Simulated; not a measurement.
# Mg_i in MgH₂ by LDA and PBEsol

A Mg interstitial, placed in a void with 6 neighbours (Mg_i) in MgH₂ (Pbcn), in a supercell of 96 atoms, run with LDA and with PBEsol, both on PBEsol geometries, the first with the zone centre alone, the second with 2 × 2 × 2 k-points. Chemical potentials are those of the pure elements in each functional. For Mg this is the Mg-rich limit, where the defect costs the least; other conditions shift all charge states alike. Each panel has its own valence edge at zero. The table lists the levels that lie inside the gap in both.

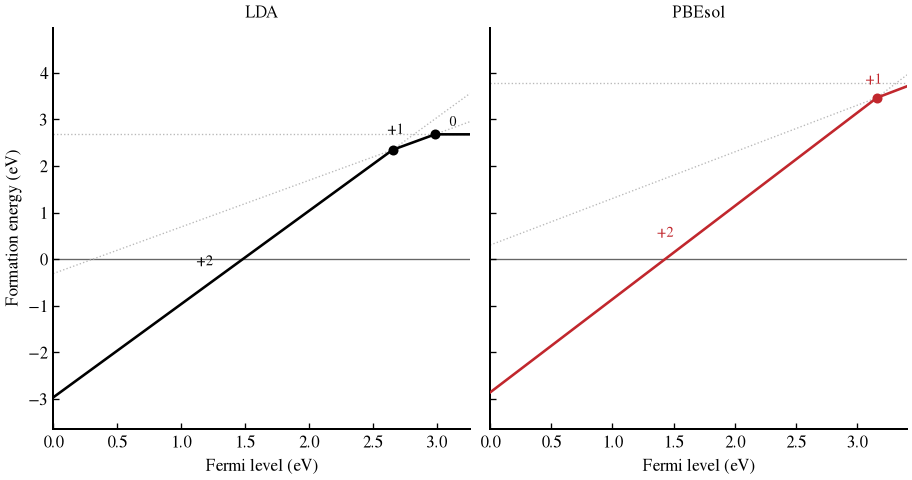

```
level above the valence edge (eV)   LDA  PBEsol
                         ε(+2/+1)  2.66    3.16
                              gap  3.26    3.41
```

The gap opens from 3.26 eV in LDA to 3.41 eV in PBEsol. Through the gap the lowest state goes +2 → +1 → 0 in LDA and +2 → +1 in PBEsol. ε(+2/+1) moves up by 0.50 eV, counted from each one's valence edge. The k-points differ too, so differences of a tenth of an eV needn't come from the functional. Charge states from +2 to −1 were run. Charges whose carriers would sit in a band of the host aren't drawn. Only this site was run; in some charge states another one may be lower. Where a line runs below zero the crystal would take up the defect until the Fermi level has moved. Dotted lines continue the other charge states. The host's structure is taken as given; whether MgH₂ has it at room conditions isn't tested.

Unless a measurement is named, the values are calculated.

Measured cost of this study's runs, whether or not they are used above, all on 4 threads of Arm Neoverse V1, shared host:

| run | level | formula | atoms | charge | k-mesh | cutoff | runs | wall time |
| --- | --- | --- | --- | --- | --- | --- | --- | --- |
| cell relaxation | PBEsol | MgH2 | 12 | 0 | 6×5×6 | 420 eV | 1 | 7.1 s |
| DFPT phonons | PBEsol | MgH2 | 12 | 0 | 6×5×5 | 420 eV | 1 | 86 s |
| relaxation of atoms | PBEsol, spin-polarised | Mg33H64 | 97 | -1 to +1 | 1×1×1 | 420 eV | 2 | 62 to 83 s each |
| relaxation of atoms | PBEsol | Mg33H64 | 97 | 0 to +2 | 1×1×1 | 420 eV | 2 | 26 to 35 s each |
| relaxation of atoms and bands | PBEsol | MgH2 | 24 | 0 | 2×1×2 | 420 eV | 1 | 51 s |
| SCF and fields at the nuclei, from a saved state | PBEsol, spin-polarised | Mg33H64 | 97 | -1 to +1 | 2×2×2 | 420 eV | 2 | 3.3 to 3.4 min each |
| SCF, from a saved state | PBEsol | Mg33H64 | 97 | 0 to +2 | 2×2×2 | 420 eV | 2 | 86 to 91 s each |
| SCF and bands | PBEsol | MgH2 | 24 | 0 | 4×2×4 | 420 eV | 1 | 50 s |
| place-levels (post-processing) | PBEsol | Mg33H64 | 97 | 0 | – | – | 1 | 0.36 s |
| SCF and fields at the nuclei | LDA, spin-polarised | Mg33H64 | 97 | -1 to +1 | 1×1×1 | 420 eV | 2 | 26 to 28 s each |
| SCF | LDA | Mg33H64 | 97 | 0 to +2 | 1×1×1 | 420 eV | 2 | 9.7 to 9.8 s each |
| SCF and bands | LDA | MgH2 | 24 | 0 | 2×1×2 | 420 eV | 1 | 48 s |
| place-levels (post-processing) | LDA | Mg33H64 | 97 | 0 | – | – | 1 | 0.34 s |

Each time is that of one step. Some steps read the files of earlier runs, which need not all be listed here.
